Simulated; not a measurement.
# How much light does one layer of BeI₂ absorb?

A sheet of BeI₂, a = 3.848 Å in the plane. Its cell was built from a single layer of MgI₂, with all Mg replaced by Be. The response was computed with PBE and spin–orbit coupling, from independent transitions between the bands, on a mesh of 15 × 15 × 1 k-points, with Gaussian lines of 0.17 eV full width. The curve is for a free sheet in a vacuum, with light falling on it at a right angle.

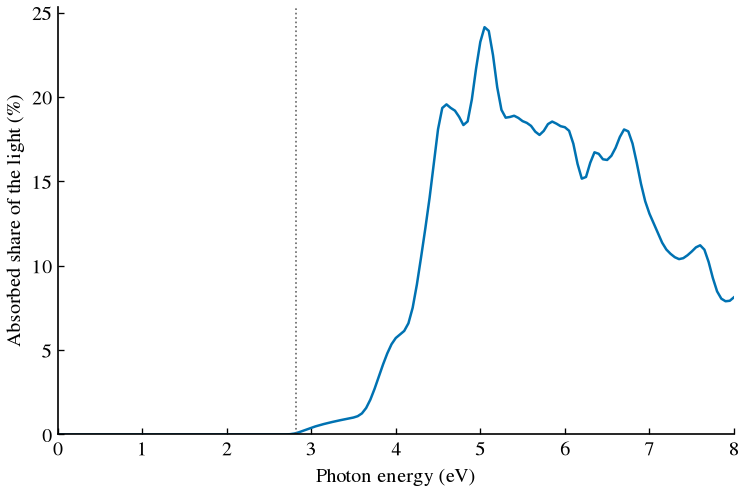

The dotted line marks the smallest vertical gap on the mesh, 2.83 eV. In the range drawn absorption is strongest at 5.0 eV, where the sheet takes up 24.1 % of the light. The first maximum lies at 4.6 eV with 19.6 %. At 4 eV it absorbs 5.7 %.

The attraction between electron and hole, which binds excitons especially strongly in sheets, is left out. Local fields are left out too. The smallest gap of all, 2.37 eV on the mesh, is indirect; the weak absorption that sets in there needs phonons and is missing here. PBE as a rule gives too small a gap, which the missing attraction, strong in sheets, offsets in part. Whether the sheet is stable in this form isn't tested.

Run time: 6.6 min on 4 threads of Arm Neoverse V2, shared host (SCF and optical response, PBE, spin-orbit, BeI2, 3 atoms, k-mesh 8×8×1, cutoff 420 eV, dense mesh 15×15×1).
